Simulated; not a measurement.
## From PBE to G0W0: SnS2 (P-3m1)

How far does one-shot GW move the PBE gap of SnS2 (P-3m1)?

Main program and level: unnamed code; PBE, then G0W0 on it, plane waves, PAW.

### Step 1. Starting point

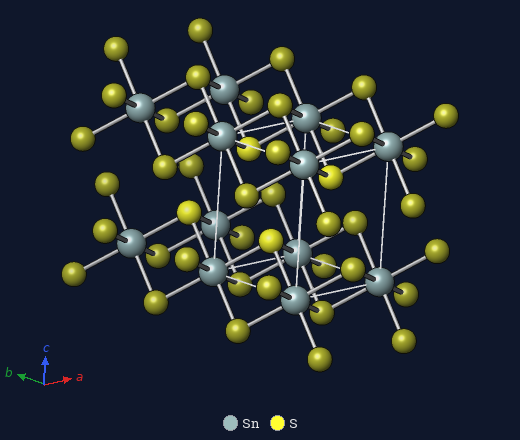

Start, viewed from a free direction; tin teal, sulfur yellow. 1×2×1 cells are drawn. Some periodic images of atoms are drawn too.

Geometry: measured lattice cell, ions relaxed with PBE; the structure entry is the Materials Project's. The runs that relaxed it are not among those shown. The default PAW set here is soft_2. Its files were made with PBE.

### Step 2. The PBE band structure

Levels along a band path and on the mesh show where this functional puts the band edges.

This step: DFT, PBE, plane waves, PAW.

File input.yaml:

```yaml
crystal:
  lattice:
    - [3.6456, 0.0, 0.0]
    - [-1.8228, 3.157182, 0.0]
    - [0.0, 0.0, 5.8934]
  atoms:
    - { symbol: Sn, position: [0.0, 0.0, 0.0] }
    - { symbol: S, position: [0.3333333333, 0.6666666667, 0.252241485] }
    - { symbol: S, position: [0.6666666667, 0.3333333333, 0.747758515] }
kpoints:
  mp_grid: { grid: [12, 12, 4] }
  band_path:
    path:
      - [[0.0, 0.0, 0.0], [0.50000001, -2.0e-08, 0.0], [0.33333334, 0.33333331, 0.0], [0.0, 0.0, 0.0], [0.0, 0.0, 0.5], [0.50000001, -2.0e-08, 0.5], [0.33333334, 0.33333331, 0.5], [0.0, 0.0, 0.5]]
      - [[0.50000001, -2.0e-08, 0.5], [0.50000001, -2.0e-08, 0.0]]
      - [[0.33333334, 0.33333331, 0.5], [0.33333334, 0.33333331, 0.0]]
    npoints: 10
hamiltonian:
  xc: pbe
scf:
  occupations: { method: fermi_dirac, width: 0.02 }
  n_extra_bands: 5
output:
  eigenvalues: true
  write_density: true
  write_potential: true
  elf: true
  volumetric_format: npy
```

The run is started by

```sh
dft run input.yaml --threads 3 --pin off --max-ram 92160MiB --backend cuda --events-out ev --progress --plain --runs-dir out --devices 1 --max-vram 13GiB
```

Numbers of over 12 decimals in the logs are rounded to 6 here.

What it wrote:

```text
scf.n_extra_bands = 5 over 13 filled bands (N_el = 26.0): the run solves 18 bands
GPUs: using 1 of 1 available (devices: 1).
Engine: dft, x86_64-unknown-linux-gnu
Pseudopotentials: kind: paw
Pseudopotential: Sn, paw, valence charge 14, recommended cutoff 420 eV (normal), Sn.paw
Pseudopotential: S, paw, valence charge 6, recommended cutoff 420 eV (normal), S.paw
Functional definition: PBE
  parameter kappa = 0.804
  parameter beta = 0.066725
  exchange = pbe_x(kappa = kappa, mu = beta*pi^2/3)
  correlation = pbe_c(beta = beta)
device memory: the entry about to start is reckoned to put 2.3 GiB on a device that reports 43.5 GiB free (of which the cap on the GPU budget leaves the run 13.0 GiB)
GPU FFT provider: cuFFT
GPU libraries: cuBLAS 13.8.2, cuFFT 12.4.0, cuSOLVER 12.3.4
Crystal: 3 atoms, lattice volume = 67.832 Å³
Basis set: ecut = 420 eV, 1315 PW (Γ)
Bands: 18, of which v1, the nominal top of the filled ones, is band 13 counted from 1 (12 counted from 0)
Symmetry: 12 space group operations
Space group: P-3m1 (ITA 164), of the structure as read, at distance tolerance 4.1e-5 Å
k-points: 69 of 576
Non-local potential: Sn, projectors of the file, l = 0: 2, l = 1: 2, l = 2: 2, l = 3: 2
Non-local potential: S, projectors of the file, l = 0: 2, l = 1: 2, l = 2: 2
PAW form: soft (Blöchl's): semilocal exchange-correlation on the pseudo side does not see the compensation charge
PAW one-centre angular grid: Sn, 590 points (default); XC on 64 Gauss nodes
PAW one-centre angular grid: S, 110 points (default); XC on 64 Gauss nodes
Initial density: superposition of atomic densities (neutral atoms: chi_scale 0, normalization atom), corrected by the library's trained network
Initial wavefunctions: pseudopotential atomic-orbital guess
GPU buffer pool allocated for 25000 grid points (all kernels)
GPU transforms: local potential and band sums: pruned to the plane-wave sphere, on 25×25×40
Functional: x = pbe(κ = 0.804, μ = 0.219515), c = pbe(β = 0.066725)
SCF iter   1: F=—  HF=-7829.414967 eV  |F-HF|=—  |Δ(HF+E_count)|=         —  Δρ=1.15e-3  dr2=6.42e-4  ethr=1.77e-3  ⟨swp⟩=7.1  Hψ=7705  notcnv=0
preconditioner: auto → Resta (q_TF=auto, 2.325 Å⁻¹)  ε∞=2.9  [insulator: Δε(μ)=1.426 eV  Ē_g=16.525 eV  σ=0.020 eV  W_gap=1.00  n_scr=22 (ndim 8)  ℏωp=23.0 eV  f_vac=0.022  D(μ)=0.00/eV (n_scr^D=0)  ε∞_Penn≈2.9]
SCF iter   2: F=—  HF=-7829.414574 eV  |F-HF|=—  |Δ(HF+E_count)|=   3.92e-4  Δρ=6.21e-4  dr2=2.68e-4  ethr=2.47e-6  ⟨swp⟩=2.0  Hψ=2763  notcnv=0  defer=24
SCF iter   3: F=—  HF=-7829.414730 eV  |F-HF|=—  |Δ(HF+E_count)|=   1.56e-4  Δρ=3.57e-4  dr2=5.19e-5  ethr=1.03e-6  ⟨swp⟩=2.0  Hψ=2300  notcnv=0  defer=24
SCF iter   4: F=—  HF=-7829.414711 eV  |F-HF|=—  |Δ(HF+E_count)|=   1.96e-5  Δρ=1.53e-4  dr2=1.10e-5  ethr=2.00e-7  ⟨swp⟩=2.0  Hψ=1521  notcnv=0  defer=24
SCF iter   5: F=—  HF=-7829.414707 eV  |F-HF|=—  |Δ(HF+E_count)|=   3.41e-6  Δρ=2.29e-5  dr2=7.72e-7  ethr=4.24e-8  ⟨swp⟩=2.0  Hψ=2070  notcnv=0  defer=24
SCF iter   6: F=-7829.414707 eV  HF=-7829.414707 eV  |F-HF|=1.59e-8  |Δ(HF+E_count)|=   1.59e-7  Δρ=7.03e-6  dr2=3.17e-8  ethr=3.85e-10  ⟨swp⟩=4.9  Hψ=4567  notcnv=0
SCF 1 converged in 6 iterations: F = -7829.414707 eV  dr2 = 3.17e-8
  greatest PAW one-centre occupation: 0.993 electrons in one spin orbital (limit 2), on the Sn atom at site 0 (counted from 0), in its partial waves of l = 2
device memory: the entry about to start is reckoned to put 1.7 GiB on a device that reports 43.8 GiB free (of which the cap on the GPU budget leaves the run 13.0 GiB)
NSCF: frozen V_eff on 93 k-points, pencils in batches of 32, up to order 80
SCF converged after 6 iterations
Free energy (F): -7829.414707 eV
Harris-Foulkes:  -7829.414707 eV  (|F-HF|=1.59e-8)
Internal energy: -7829.414707 eV  (E = F + TS)
E sigma→0 (E₀):  -7829.414707 eV
Fermi energy:    7.261493 eV
--- Per-component energies (eV) ---
  E_band       = -118.147647
  E_kinetic    = 400.916728
  E_local      = -1575.098490  (includes V_loc(G=0)·N_el)
  E_nonlocal   = 27.068056
  E_hartree    = 836.470361
  E_xc         = -574.896001
  E_vxc        = -269.009336  (∫ρ·V_xc dr)
  E_paw        = -5343.264032  (= ΣΔE_a)
  E_vpaw       = -374.968596  (= ΣTr[D̂ρ^β])
  E_aug_tail   = 0.000003  (compensation charges beyond the density's cutoff)
  E_ewald      = -1600.611332
  E_smearing   = -0.000000  (= −TS)
  E_closure    = -0.000000  (closes the sum)
  Σ components = -7829.414707   (vs F -7829.414707, Δ=0.00e0)
--- Band table (eV; the first three rows and the last of 69) ---
  k-point 0: bands = [... 9 lower, 5.9439, 6.2043, 6.2043, 6.5233, 8.4547, 10.2346, 11.9961, 11.9961, ... 1 higher]
  k-point 1: bands = [... 9 lower, 5.8887, 5.8887, 6.2849, 6.2849, 9.1683, 10.2744, 11.8603, 11.8603, ... 1 higher]
  k-point 2: bands = [... 9 lower, 5.8502, 5.8502, 6.3492, 6.3492, 9.6539, 10.3025, 11.7331, 11.7331, ... 1 higher]
  k-point 68: bands = [... 9 lower, 2.4935, 2.9738, 6.1859, 6.1859, 9.5303, 11.8045, 11.8045, 13.5501, ... 1 higher]
```

Wall time 8.5 s (1 × NVIDIA H100 80GB HBM3 (shared by 6 runs) with 3 threads of AMD EPYC 7R13 (Zen 3), shared host); peak memory 0.92 GiB; 5.6 s of CPU time.

Numbers from this step:

```
filled bands         : 13
gap                  : 1.382 eV
valence top at       : k = (0.067, 0.067, 0.000)
conduction bottom at : k = (0.500, 0.000, 0.350)
least direct gap     : 1.885 eV
```

Over mesh and path the gap is 1.382 eV, from k = (0.067, 0.067, 0.000) to k = (0.500, 0.000, 0.350). The least direct gap found is 1.885 eV, at k = (0.000, 0.417, 0.250). On the 12×12×4 mesh alone the same run gives 1.427 eV, so that mesh misses an edge of PBE: 1.427 − 1.382 = +0.045 eV.

Electronic bands along the path, in eV, zero at the top of the highest nominally filled band:

```csv
point,band 10,band 11,band 12,band 13,band 14,band 15,band 16,band 17
Γ,-0.61,-0.35,-0.35,-0.03,1.90,3.68,5.45,5.45
M,-2.77,-2.50,-1.08,-0.29,1.71,4.45,5.88,6.04
K,-3.53,-3.19,-1.45,-1.45,1.94,6.84,6.84,7.69
Γ,-0.61,-0.35,-0.35,-0.03,1.90,3.68,5.45,5.45
A,-0.70,-0.70,-0.20,-0.20,3.10,3.75,5.18,5.18
L,-2.33,-1.82,-0.75,-0.65,1.44,4.64,5.47,6.34
H,-4.06,-3.58,-0.36,-0.36,2.98,5.25,5.25,7.00
A,-0.70,-0.70,-0.20,-0.20,3.10,3.75,5.18,5.18
jump to L,-2.33,-1.82,-0.75,-0.65,1.44,4.64,5.47,6.34
M,-2.77,-2.50,-1.08,-0.29,1.71,4.45,5.88,6.04
jump to H,-4.06,-3.58,-0.36,-0.36,2.98,5.25,5.25,7.00
K,-3.53,-3.19,-1.45,-1.45,1.94,6.84,6.84,7.69
```

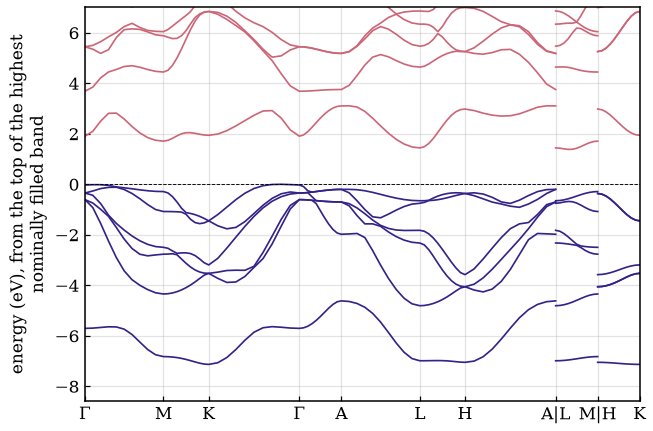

Electronic bands along the path; lines of filled and empty bands in two colours.

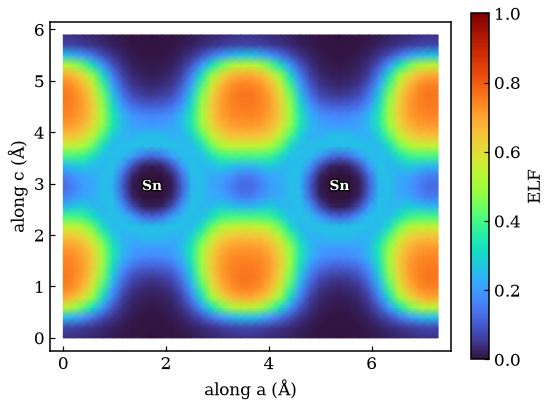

ELF in the ac plane at fractional y = 0.000, with atoms of Sn within 0.2 Å of it. It is the smooth field of the valence electrons, not physical close to the nuclei. The map starts off the cell's origin, so that atoms lie inside it.

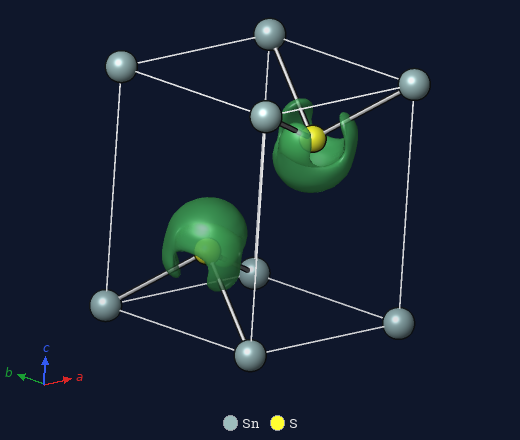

Surface of ELF = 0.85. Bonds to atoms that aren't drawn are left out.

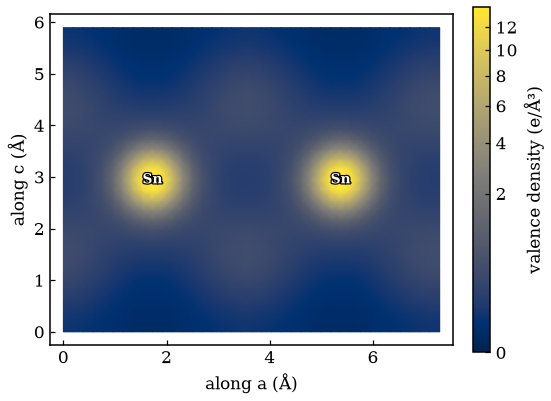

Valence density in the ac plane at fractional y = 0.000, with atoms of Sn within 0.2 Å of it. It is the smooth field of the valence electrons, not physical close to the nuclei. The map starts off the cell's origin, so that atoms lie inside it. The colour scale is stretched toward low values.

### Step 3. The quasiparticle correction

G0W0 replaces the xc potential by a self-energy built once from the orbitals of the start. Levels are corrected in the window of bands that the input names, at points of the mesh.

This step: G0W0 on PBE, plane waves, PAW.

input.yaml, the sections that differ from step 2:

```yaml
kpoints:
  mp_grid: { grid: [6, 6, 4] }
scf:
  occupations: { method: fixed }
gw:
  n_empty_bands: 435
  ecut_chi: 200.0
  qp_bands: [v2, c2]
  qp_kpoints: band_edges
  screening: { model: contour_deformation }
# crystal, hamiltonian: as in step 2
# output: removed
```

What it wrote:

```text
GPUs: using 1 of 1 available (devices: 1).
[...]
GPU FFT provider: cuFFT
GPU libraries: cuBLAS 13.8.2, cuFFT 12.4.0, cuSOLVER 12.3.4
Crystal: 3 atoms, lattice volume = 67.832 Å³
Basis set: ecut = 420 eV, 1315 PW (Γ)
Bands: 17, of which v1, the nominal top of the filled ones, is band 13 counted from 1 (12 counted from 0)
Symmetry: 12 space group operations
[...]
k-points: 24 of 144
[...]
GPU buffer pool allocated for 25000 grid points (all kernels)
[...]
SCF iter   1: F=—  HF=-7829.408955 eV  |F-HF|=—  |Δ(HF+E_count)|=         —  Δρ=1.10e-3  dr2=6.12e-4  ethr=1.77e-3  ⟨swp⟩=5.0  Hψ=1925  notcnv=0  defer=43
[...]
SCF iter   7: F=-7829.408598 eV  HF=-7829.408598 eV  |F-HF|=1.43e-8  |Δ(HF+E_count)|=   9.89e-8  Δρ=5.03e-6  dr2=1.80e-8  ethr=3.85e-10  ⟨swp⟩=6.7  Hψ=1771  notcnv=0
SCF 1 converged in 7 iterations: F = -7829.408598 eV  dr2 = 1.80e-8
[...]
NSCF: frozen V_eff on 24 k-points, pencils in batches of 32, up to order 68
the band table was solved once the SCF had ended and its energy, with any forces and stress, was formed, with the checks that follow a solve (2302 applications of the Hamiltonian). They found nothing against the state; the energy, forces and stress were not computed again (output.eigenvalues in the input reference)
[...]
NSCF: frozen V_eff on 24 k-points
G₀W₀ screening: q 1/24
[... further progress lines ...]
SCF converged after 7 iterations
Free energy (F): -7829.408598 eV
[...]
Internal energy: -7829.408598 eV  (E = F + TS)
E sigma→0 (E₀):  -7829.408598 eV
Fermi energy:    6.525450 eV
[...]
--- Band table (eV; the first three rows and the last of 24) ---
  k-point 0: bands = [... 9 lower, 5.9462, 6.2068, 6.2068, 6.5255, 8.4561, 10.2356, 11.9968, 11.9968]
  k-point 1: bands = [... 9 lower, 5.8910, 5.8910, 6.2874, 6.2874, 9.1697, 10.2753, 11.8610, 11.8610]
  k-point 2: bands = [... 9 lower, 5.8525, 5.8525, 6.3517, 6.3517, 9.6553, 10.3035, 11.7337, 11.7337]
  k-point 23: bands = [... 9 lower, 2.4951, 2.9754, 6.1881, 6.1881, 9.5320, 11.8056, 11.8056, 13.5508]
--- G₀W₀: contour deformation, 7 samples at zero and on the imaginary axis and 2 off it, 144 q-points, 435 empty bands' worth ---
  eigenvalues of the whole cell's RPA ε∞ on this k-mesh (on a slab, of 1 + 4πα/V) = 6.0718, 8.5903, 8.5903; static W/v taken at q = 0 is 0.126876
  bands read: the sum over 448 bands ends inside a degenerate multiplet in 3 slots, whose members it reads at an even weight; the widest, k=0: bands 448 to 449 (counted from 1) at 1/2 each
  gw.qp_kpoints: band_edges: 21 of 24 stored k-points solved, in 1 pass; an edge of the gap read off the rows below is read off those points alone
    valence top: of the k-points left out ik 16 came nearest to being solved in a further pass, in band 13 (counted from 1, as in the quasiparticle table): it holds the edge there only if its correction is more favourable than any solved in that band by at least 0.658 eV; those differ by 0.073 eV
    conduction bottom: of the k-points left out ik 17 came nearest to being solved in a further pass, in band 14 (counted from 1, as in the quasiparticle table): it holds the edge there only if its correction is more favourable than any solved in that band by at least 0.711 eV; those differ by 0.145 eV
    ik  band        ε_KS         Σx   Σc(E_QP)       V_xc       Z   E_QP_lin       E_QP  E_QP is
     0    12      6.2068   -18.2906     1.7744   -15.8787  0.7321     5.5599     5.5693  root
     0    13      6.5255   -18.4368     1.9534   -15.7734  0.7337     5.8049     5.8155  root
     0    14      8.4561   -11.7453    -3.7263   -15.5567  0.7791     8.5412     8.5411  root
     0    15     10.2356    -7.8060    -4.2733   -12.1892  0.7894    10.3456    10.3454  root
     1    12      6.2874   -18.3270     1.7276   -15.9604  0.7341     5.6393     5.6484  root
     1    13      6.2874   -18.3270     1.7276   -15.9604  0.7341     5.6393     5.6484  root
     1    14      9.1697   -12.2239    -3.8113   -16.1490  0.7674     9.2836     9.2834  root
     1    15     10.2753    -7.9555    -4.2953   -12.3630  0.7884    10.3878    10.3875  root
     2    12      6.3517   -18.3712     1.6951   -16.0378  0.7352     5.7047     5.7135  root
     2    13      6.3517   -18.3712     1.6951   -16.0378  0.7352     5.7047     5.7135  root
     2    14      9.6553   -12.1583    -4.0963   -16.4259  0.7591     9.8269     9.8265  root
     2    15     10.3035    -8.1005    -4.3093   -12.5179  0.7883    10.4118    10.4115  root
     3    12      6.4371   -18.3437     1.7049   -15.9911  0.7357     5.7810     5.7895  root
     3    13      6.4931   -18.3631     1.9414   -15.7155  0.7335     5.7762     5.7869  root
     3    14      9.4019   -12.1168    -3.9785   -16.2681  0.7548     9.5753     9.5748  root
     3    15     11.0290    -8.1091    -4.4674   -12.7070  0.7804    11.1596    11.1594  root
     4    12      5.8477   -18.1107     2.1421   -15.2518  0.7263     5.1159     5.1311  root
     4    13      6.2800   -18.2368     1.7905   -15.7950  0.7330     5.6194     5.6287  root
     4    14      9.2099   -11.6121    -3.8992   -15.6763  0.7601     9.3753     9.3749  root
     4    15     11.3122    -8.3806    -4.5685   -13.1096  0.7729    11.4730    11.4726  root
     5    12      5.4450   -17.7753     2.0913   -15.0066  0.7222     4.7516     4.7676  root
     5    13      6.2777   -18.1892     1.7672   -15.7732  0.7332     5.6196     5.6289  root
     5    14      9.3551   -11.4485    -3.9925   -15.6186  0.7590     9.5332     9.5327  root
     5    15     11.3960    -8.7748    -4.6094   -13.5429  0.7706    11.5550    11.5547  root
     6    12      6.1272   -18.0537     2.0010   -15.3494  0.7307     5.4118     5.4240  root
     6    13      6.4377   -18.3102     1.6862   -15.9779  0.7359     5.7831     5.7916  root
     6    14      9.5734   -11.8932    -4.0901   -16.1735  0.7523     9.7643     9.7636  root
     6    15     11.1467    -8.6450    -4.4964   -13.2698  0.7772    11.2752    11.2750  root
     7    12      6.0539   -17.8812     2.0307   -15.1433  0.7287     5.3336     5.3467  root
     7    13      6.3471   -18.3309     1.7489   -15.9227  0.7345     5.6785     5.6877  root
     7    14      8.6609   -10.9302    -3.7694   -14.8296  0.7658     8.7911     8.7908  root
     7    15     11.2135    -8.1934    -4.4926   -12.8271  0.7795    11.3547    11.3545  root
     8    12      5.6999   -17.9257     2.2170   -14.9913  0.7222     4.9651     4.9824  root
     8    13      6.1535   -18.1929     1.8517   -15.6767  0.7312     5.4787     5.4890  root
     8    14      8.2389   -10.8112    -3.6127   -14.5382  0.7699     8.3533     8.3531  root
     8    15     11.4312    -7.8691    -4.5182   -12.5345  0.7778    11.5784    11.5783  root
     9    12      5.4776   -17.6484     2.3044   -14.6292  0.7170     4.7424     4.7628  root
     9    13      6.0270   -18.0740     1.9071   -15.5012  0.7288     5.3501     5.3614  root
     9    14      8.4068   -10.9836    -3.6598   -14.7633  0.7673     8.5268     8.5266  root
     9    15     11.5009    -7.7952    -4.4806   -12.4046  0.7789    11.6299    11.6297  root
[...]
20    12      5.4163   -17.4629     2.1373   -14.6489  0.7176     4.7222     4.7396  root
    20    13      6.1103   -18.0760     2.0015   -15.3714  0.7294     5.3949     5.4073  root
    20    14      8.9187   -11.4646    -3.8029   -15.4219  0.7563     9.0735     9.0731  root
    20    15     11.8079    -8.1586    -4.5934   -12.9232  0.7818    11.9794    11.9792  root
    21    12      5.1055   -17.3829     2.4932   -14.1983  0.6999     4.3944     4.4142  root
    21    13      5.1055   -17.3829     2.4932   -14.1983  0.6999     4.3944     4.4142  root
    21    14      8.4918   -10.5494    -3.6473   -14.3196  0.7652     8.6149     8.6146  root
    21    15     13.3945    -9.1697    -5.2546   -14.6995  0.7316    13.6725    13.6697  root
    23    12      6.1881   -18.2315     1.9668   -15.5682  0.7301     5.4801     5.4917  root
    23    13      6.1881   -18.2315     1.9668   -15.5682  0.7301     5.4801     5.4917  root
    23    14      9.5320   -11.8486    -4.2206   -16.2970  0.7395     9.7614     9.7599  root
    23    15     11.8056    -7.6780    -4.5343   -12.3767  0.7833    11.9703    11.9700  root
```

Wall time 60 s (1 × NVIDIA H100 80GB HBM3 (shared by 6 runs) with 3 threads); peak memory 2.1 GiB; 94 s of CPU time.

This step gave:

| Quantity | Value |
| --- | --- |
| bands summed | 448 |
| RPA ε∞ on this mesh (eigenvalues) | 6.072, 8.590, 8.590 |
| plane waves in the screening matrix | 415 |
| q-points in the mesh | 144 |
| G0W0 gap over the corrected points | 2.251 eV |
| k of the valence top | 0, 0, 0 |
| k of the conduction bottom | 0, -0.5, 0.25 |
| starting gap on the mesh | 1.453 eV |
| Z at the valence top | 0.7337 |
| Z at the conduction bottom | 0.7717 |
| least direct G0W0 gap over the corrected points | 2.650 eV |

Over 21 of 24 irreducible mesh points the G0W0 gap is 2.251 eV, from k = Γ to k = (0.000, -0.500, 0.250). The PBE gap of this run on the mesh is 1.453 eV. The two states that bound the G0W0 gap lie that far apart at the start, so the correction of the gap is 2.251 − 1.453 = +0.798 eV. The start of this run differs from the step before in mesh (12×12×4 and 6×6×4).

Labels follow the order of the start: v1 is the top filled band, c1 the lowest empty one; levels that stay degenerate share a row, the window can cut a multiplet, doubted levels are not marked in this list, bands outside the window were not corrected, and the list may be a part of the corrected levels. The levels before and after the correction (eV, zero at the valence-band top of each column):

```csv
,conduction bottom,valence top
Kohn-Sham,1.45,0.00
G0W0,2.25,0.00
```

```csv
,level,occupation,energy (eV)
Kohn-Sham,Γ v2,2,-0.319
Kohn-Sham,Γ v1,2,0.000
Kohn-Sham,Γ c1,0,1.931
Kohn-Sham,Γ c2,0,3.710
Kohn-Sham,(0 -0.5 0.25) v2,2,-0.716
Kohn-Sham,(0 -0.5 0.25) v1,2,-0.439
Kohn-Sham,(0 -0.5 0.25) c1,0,1.453
Kohn-Sham,(0 -0.5 0.25) c2,0,4.576
G0W0,Γ v2,2,-0.246
G0W0,Γ v1,2,0.000
G0W0,Γ c1,0,2.726
G0W0,Γ c2,0,4.530
G0W0,(0 -0.5 0.25) v2,2,-0.720
G0W0,(0 -0.5 0.25) v1,2,-0.398
G0W0,(0 -0.5 0.25) c1,0,2.251
G0W0,(0 -0.5 0.25) c2,0,5.399
```

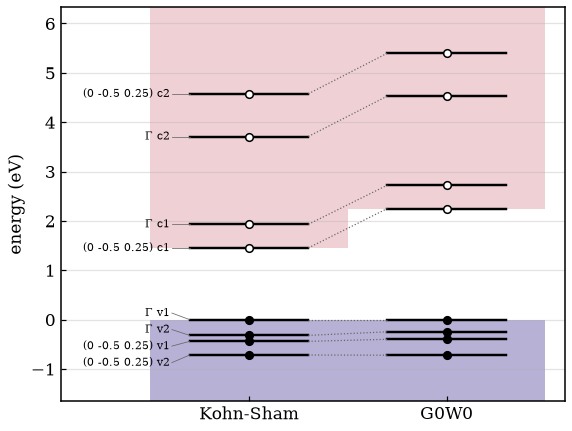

Levels before and after the correction. Shaded: valence and conduction bands. Filled marks are occupied levels, open marks empty ones.

The parts of the quasiparticle energy for the two states that bound the G0W0 gap, in eV on the run's own scale (QP = start + Σx + Σc − Vxc, with Σc at the quasiparticle energy):

```csv
edge,k,band,start,Σx,Σc,Vxc,Z,QP
valence top,Γ,13,6.526,−18.437,1.953,−15.773,0.734,5.816
conduction bottom,"(0.000, -0.500, 0.250)",14,7.978,−10.775,−3.527,−14.391,0.772,8.067
```

(Part 1 of 2 ends here.)

[Paths, hosts, dates, memory and timing lines, banners, echoed tables and standing remarks are left out of the program output.]

[Logs are printed without paths, hosts, clocks, repeated set-up lines and the standing remarks that a program may print on its own settings, such as how far it seeks lower states.]

[Runs of the session that timed out or met a known fault of the program may be left out.]

[Cells called generated may have been cut or substituted from an entry of the Crystallography Open Database or the Materials Project.]

[Hosts, paths, dates, database ids (printed as entryN), source tags and the programs' standing remarks are cut or masked in the printed files.]

[Where an RPA ε∞ is given, it is that of the G0W0 mesh and is not shown converged in it. Names of k-points follow the symmetry that the program found, which can be lower than the space group named. Band edges on a path are those of the sampled points; other points can move an edge, and change direct to indirect where valleys lie close.]

[Hybrid gaps are those of their k-mesh and are not shown converged in it.]
